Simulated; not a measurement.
# Lu_Mg (0) in a 54-atom cell of MgO (Fm-3m), part 2 of 2

One charge state (0) of a substitutional impurity in MgO (Fm-3m), run in a cell of 54 host atoms with 1 Mg taken out and 1 Lu put in.

Plane-wave PAW DFT, r2SCAN; relaxation and single points of a defect supercell.

So far: The starting structure; Relaxing the atoms, r2SCAN.

### 2. Relaxing the atoms, r2SCAN (continued)

Level of this step: plane-wave PAW DFT, r2SCAN; relaxation of all atoms of a defect supercell; PAW set soft_1.

Step by step:

```
step  energy less that of the first step (eV)  largest force component (eV/Å)
   1                                   0.0000                          1.5354
   2                                  -0.8723                          0.6695
   3                                  -1.1940                          0.0288
   4                                  -1.1940                          0.0289
   5                                  -1.1914                          0.0620
   6                                  -1.1946                          0.0052
```

Relaxation step 5 was tried and not accepted.

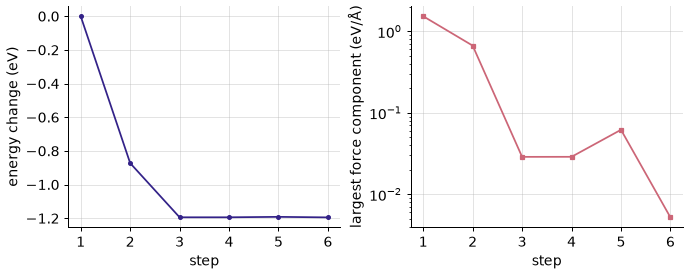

Energy and largest force along the relaxation.

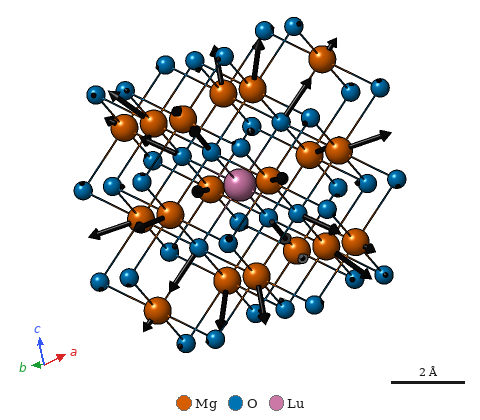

Displacements in the relaxation from the typed sites near the centre, exaggerated, the mean shift taken out; the longest in the cell stands for 0.06 Å.

The atoms that moved most (Å, from the sites as typed, ahead of the random displacement, the mean shift of all atoms taken out):

```
atom      dx      dy      dz  length
 O44  -0.057   0.002   0.002   0.057
 O50  -0.003  -0.002   0.057   0.057
 O46  -0.002   0.057  -0.002   0.057
 O32   0.002  -0.057   0.002   0.057
 O28   0.002   0.002  -0.057   0.057
 O34   0.056  -0.002  -0.002   0.056
 Mg9  -0.040   0.040   0.000   0.056
Mg47   0.000   0.040  -0.039   0.056
```

The largest force component ends at 0.0052 eV/Å, within the tolerance of 0.02 eV/Å. The energy fell by 1.19 eV, counted from the randomly displaced start.

Neighbours of Lu51 at the end:

```
atom  distance (Å)
 O34         2.160
 O46         2.160
 O50         2.160
 O32         2.161
 O28         2.161
 O44         2.161
Mg45         3.030
Mg15         3.031
Mg49         3.031
Mg53         3.031
Mg33         3.031
Mg39         3.031
Mg13         3.031
Mg37         3.031
 Mg9         3.031
Mg35         3.031
```

### 3. Levels and charges at this geometry

The relaxed structure is kept and the sampling changed to a 2×2×2 shifted mesh. This run also reports how far each state near the gap is spread, and the spin density at the nuclei.

The sampling is now a 2×2×2 shifted mesh.

The input, q0_M1.point/input.yaml:

```yaml
crystal:
  checkpoint: "../q0_M1.relax.run"
  host: checkpoint
basis:
  ecutwfc: 500
  xc_grid: 2
hamiltonian:
  xc: r2scan
  pseudopotentials: { kind: paw, paw: { folder: soft_1 } }
kpoints:
  mp_grid: { grid: [2, 2, 2], shift: [0.5, 0.5, 0.5] }
magnetization:
  spin_polarized: true
  initial_magnetization: 1
  spin_locking: { lock_magnetization: hard }
scf:
  occupations: { method: fermi_dirac, width: 0.01 }
  max_iter: 100
output:
  forces: true
  eigenvalues: true
  charged_corrections:
    epsilon: 3.24
    static_epsilon: 10.37
    defect_position: [0.666667, 0.666667, 0.333333]
  eigenstates: { localisation: true }
  populations: true
  efg: {}
checkpoint:
  read: "../q0_M1.relax.run"
  write: "../q0_M1.point.run"
  compress: false
  write_wavefunctions: false
  write_every: 100000
```

Launch:

```bash
$ dft run input.yaml --threads 4 --pin off --max-ram 7536MiB --backend cpu --events-out ev --progress --plain --runs-dir out
```

Numbers of over 12 decimals in the logs are rounded to 6 here.

Log:

```text
[...]
crystal.checkpoint: the structure is that of <dir>, a `relax` run, at its step 6: its result, under r2scan at a charge of 0 e; 54 atoms read, 0 with a starting moment; crystal.structure_sha256 for this input is
Lu: projections on atomic orbitals take those of the free atom [Kr 4d10] 4f14 5s2 5p6 5d1 6s2, of charge +0.00 (hamiltonian.pseudopotentials.projection_atoms); the dataset's partial waves leave at most 4.6e-5 of an orbital's norm unspanned inside its sphere
Lu: output.efg is read without spin–orbit coupling, which moves field gradients at and beside such atoms by some per cent and up to a factor of two; PAW files take it under magnetization.noncollinear and magnetization.spin_orbit
[...]
Crystal: 54 atoms, lattice volume = 502.776 Å³
Basis set: ecut = 500 eV, 12675 PW (Γ), exchange–correlation on 144×144×144 points (8 copies of the dense FFT grid, shifted against one another)
Bands: 278, of which v1, the nominal top of the filled ones, is band 224 counted from 1 (223 counted from 0)
Symmetry: 1 space group operations
[...]
k-points: 4 of 8 (time reversal used)
[...]
Stability of the state it starts from, as read at its close in the collinear treatment: not read, because the mixer in use, unlike msr1, does not test its closes by its own steps (another_mixer); its run was given moments
Starting moments: Σ|m| = 1 μB on 54 of 54 sites; this step starts from the density that it was given
[...]
SCF iter   9: F=-80269.331174 eV  HF=-80269.331174 eV  |F-HF|=1.80e-8  |Δ(HF+E_count)|=   7.27e-8  Δρ=1.63e-6 (↑1.63e-6 ↓1.61e-6)  dr2=3.33e-8  dr2_τ=5.43e-10  dr2_m=3.88e-10  M=1.000 μB ∫|m|=1.014 μB  ethr=2.24e-11  ⟨swp⟩=3.6  Hψ=5734  notcnv=0
SCF 1 converged in 9 iterations: F = -80269.331174 eV  dr2 = 3.33e-8
[...]
this state was not tested for a lower state beside it, because the mixer in use, unlike msr1, does not test its closes by its own steps (another_mixer; see scf.mixing.algorithm and scf.lower_state_search)
SCF converged after 9 iterations
Magnetization: 1.0000 μB (224.0000 up, 223.0000 down)
Absolute magnetization: 1.0150 μB (∫|ρ↑−ρ↓|, with the PAW one-centre terms)
[...]
Per-site moments (μB) at R_I (Å): [(0.00398313, 0.852055), (0.010656, 0.852924), (0.00529603, 0.867741), [... 51 left out ...]
Free energy (F): -80269.331174 eV
[...]
Internal energy: -80269.331171 eV  (E = F + TS)
E sigma→0 (E₀):  -80269.331173 eV
Entropy (-TS):   -0.000003 eV (-0.000 meV/atom)
Fermi energy:    14.812624 (↑ 15.341837, ↓ 11.340159) eV
[...]
--- Forces (eV/Å), atoms counted from 1 ---
  atom   1  Mg    -0.00080864     0.00681530    -0.02751738
  atom   2  O     -0.00157976    -0.00165163     0.00604845
  [... 6 atoms left out ...]
  atom   9  Mg     0.01742030    -0.01677007    -0.00081683
  [... 3 atoms left out ...]
  atom  13  Mg     0.01599530    -0.00001344    -0.01748920
  [... 14 atoms left out ...]
  atom  28  O     -0.00084558     0.00109960    -0.06583365
  [... 3 atoms left out ...]
  atom  32  O     -0.00017198    -0.06481721    -0.00330074
  [... 1 atom left out ...]
  atom  34  O      0.06888131     0.00176472     0.00188445
  [... 9 atoms left out ...]
  atom  44  O     -0.06497968    -0.00053691     0.00052441
  atom  45  Mg     0.01439631    -0.00602646     0.01409680
  atom  46  O      0.00333619     0.06718864     0.00428567
  [... 3 atoms left out ...]
  atom  50  O      0.00572196    -0.00010397     0.06674058
  atom  51  Lu    -0.00116419    -0.00202166    -0.00161848
  [... 3 atoms left out ...]
  max |Σ_I F_I| component: 1.13e-2 eV/Å
--- PAW observables at the nuclei: V_zz in 10²¹ V/m², potentials from the cell's mean, atoms counted from 1 ---
  [... 16 lines on atoms farther from the defect left out ...]
  atom   9  Mg V_zz =    +0.239156   η = 0.3410   by run symmetry: allowed
            electrostatic potential = -1106.240469 V   contact ρ = 7811.970154 e/Å³   contact ρ_s (e/Å³): all electrons +0.499655, valence +0.489116
  [... 6 lines on atoms farther from the defect left out ...]
  atom  13  Mg V_zz =    +0.238839   η = 0.3332   by run symmetry: allowed
[...]
atom  28  O  V_zz =    -1.663487   η = 0.0233   by run symmetry: allowed
[...]
atom  32  O  V_zz =    -1.664471   η = 0.0235   by run symmetry: allowed
[...]
atom  34  O  V_zz =    -1.667338   η = 0.0227   by run symmetry: allowed
[...]
atom  44  O  V_zz =    -1.664990   η = 0.0225   by run symmetry: allowed
[...]
atom  45  Mg V_zz =    +0.272397   η = 0.4630   by run symmetry: allowed
[...]
atom  46  O  V_zz =    -1.667574   η = 0.0229   by run symmetry: allowed
[...]
atom  50  O  V_zz =    -1.666710   η = 0.0223   by run symmetry: allowed
[...]
atom  51  Lu V_zz =    +0.482286   η = 0.0250   by run symmetry: allowed
[...]
--- Band table (eV; the first three rows and the last of 8) ---
[...]
[... further k-points left out ...]
--- Löwdin populations: 54 sites ---
  site symbol       q [e]    m [muB]
     0     Mg      8.4485     0.0161
     1      O      7.4322     0.0139
  [... 6 atoms left out ...]
     8     Mg      8.4399     0.0232
  [... 3 atoms left out ...]
    12     Mg      8.4399     0.0232
  [... 14 atoms left out ...]
    27      O      7.2215     0.0150
  [... 3 atoms left out ...]
    31      O      7.2215     0.0150
  [... 1 atom left out ...]
    33      O      7.2213     0.0150
  [... 9 atoms left out ...]
    43      O      7.2216     0.0150
    44     Mg      8.4403     0.0236
    45      O      7.2213     0.0150
  [... 3 atoms left out ...]
    49      O      7.2214     0.0150
    50     Lu     24.4427     0.0533
  [... 3 atoms left out ...]
  spilling = 0.008027 (of n_electrons = 447.000000)
```

Run time: 2.6 min. Hardware: 4 threads of Arm Neoverse V1, shared host; peak memory 4 GiB; 9.8 min of CPU time.

Under r2SCAN at a 2×2×2 shifted mesh the largest force component on this structure is 0.07 eV/Å.

From eigenstates.tsv, first k-point; energies on the run's zero. The participation number counts the atoms that a state is spread over, of 54; bands count from 0.

```
spin  band  energy (eV)  occupation  participation  largest share on  share
down   217        7.809        1.00           21.1              Lu51   0.10
down   218        7.954        1.00           18.1              Lu51   0.15
down   219        7.954        1.00           18.1              Lu51   0.15
down   220        7.993        1.00            5.8              Lu51   0.39
down   221        8.279        1.00           20.3              Lu51   0.15
down   222        8.279        1.00           20.3              Lu51   0.15
down   223       14.395        0.00           53.5               O28   0.02
down   224       15.530        0.00            4.1              Lu51   0.47
down   225       15.555        0.00            3.9              Lu51   0.49
down   226       15.555        0.00            3.9              Lu51   0.49
down   227       16.350        0.00           52.7               O34   0.02
  up   218        7.929        1.00           17.4              Lu51   0.16
  up   219        7.929        1.00           17.4              Lu51   0.16
  up   220        7.974        1.00            5.4              Lu51   0.40
  up   221        8.253        1.00           19.4              Lu51   0.16
  up   222        8.253        1.00           19.4              Lu51   0.16
  up   223       14.306        1.00           53.4               O28   0.02
  up   224       15.462        0.00            4.2              Lu51   0.47
  up   225       15.487        0.00            3.9              Lu51   0.48
  up   226       15.488        0.00            3.9              Lu51   0.48
  up   227       16.268        0.00           52.6               O34   0.02
  up   228       16.885        0.00           50.5                O6   0.04
```

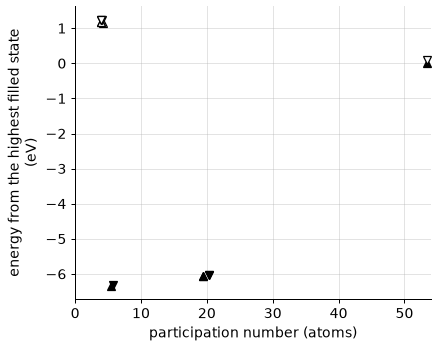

States next to the filling edge at the first k-point: energy against spread. Filled marks are occupied, open marks empty; triangles up and down are the spins.

Valence electrons by atom (Löwdin), nearest atoms first, with the excess over far atoms of the same element, which can also hold differences between inequivalent host sites (the log counts sites from 0):

```
atom  distance from the centre (Å)  electrons  excess
Lu51                          0.01     24.443       -
 O44                          2.16      7.222  -0.211
 O50                          2.16      7.221  -0.211
 O46                          2.16      7.221  -0.211
 O32                          2.16      7.222  -0.211
 O28                          2.16      7.222  -0.211
 O34                          2.17      7.221  -0.211
Mg13                          3.03      8.440  -0.013
```

The atoms' spheres hold 0.45 of the 1 μB, none over 0.02 μB.

Contact couplings A = (2/3) μ0 ge μB gN μN ρs / (2S h), for each element's most abundant magnetic isotope:

```
atom  isotope  distance from the centre (Å)  contact spin density (e/Å³)  A (MHz)
Lu51    175Lu                          0.01                         5.69    430.4
 O34      17O                          2.17                        0.992    -89.1
 O50      17O                          2.16                        0.992    -89.1
 O28      17O                          2.16                        0.991    -89.1
 O32      17O                          2.16                        0.991    -89.0
 O46      17O                          2.16                        0.991    -89.0
 O44      17O                          2.16                        0.991    -89.0
 O52      17O                          3.64                        0.990    -89.0
 O26      17O                          3.63                        0.989    -88.9
 O20      17O                          3.64                        0.926    -83.2
```

### 4. Summary of results

| Property | Result |
| --- | --- |
| charge | 0 |
| total moment | 1.00 μB, locked in the input |
| energy gained in the first finished relaxation of this state as set up | 1.19 eV, from the randomly displaced start |
| largest displacement from the ideal sites | 0.06 Å |
| neighbours of Lu51 | O 2.16, O 2.16, O 2.16, O 2.16, O 2.16, O 2.16 Å |
| move of Lu51 off its site | 0.00 Å |
| states at the filling edge | highest filled above lowest empty |

At charge 0 the cell relaxes by 1.19 eV from its start (a figure that depends in part on that start) in its first finished relaxation; after the last one (r2SCAN) atoms stand up to 0.06 Å from the ideal sites. The energy fell by 1.195 eV from the randomly displaced start; against the sites as typed, O44 ends farthest off, by 0.06 Å, once the mean shift is taken out. Under r2SCAN at a 2×2×2 shifted mesh, the highest filled level lies above the lowest empty one, over k-points or spin channels, under a smearing of 0.01 eV. Under r2SCAN the spin or a carrier reads as spread out; as far as it is, those hyperfine couplings shrink as the cell grows and aren't those of a centre alone. What this leaves open: the images are only 8.9 Å apart; r2SCAN makes the gap too small and tends to spread out bound carriers; spin–orbit coupling, which can matter with heavy atoms, is left out.

[Logs are printed without paths, hosts, clocks, repeated set-up lines and the standing remarks that a program may print on its own settings, such as how far it seeks lower states.]

[Hosts, paths, dates, database ids (printed as entryN), source tags and the programs' standing remarks are cut or masked in the printed files.]

[A defect's name tells the site on which it was built; relaxed atoms can leave that site.]

[For some hosts the program warned that the k-mesh of the response run may be too coarse for force constants and the static dielectric constant; such warnings are not shown here.]
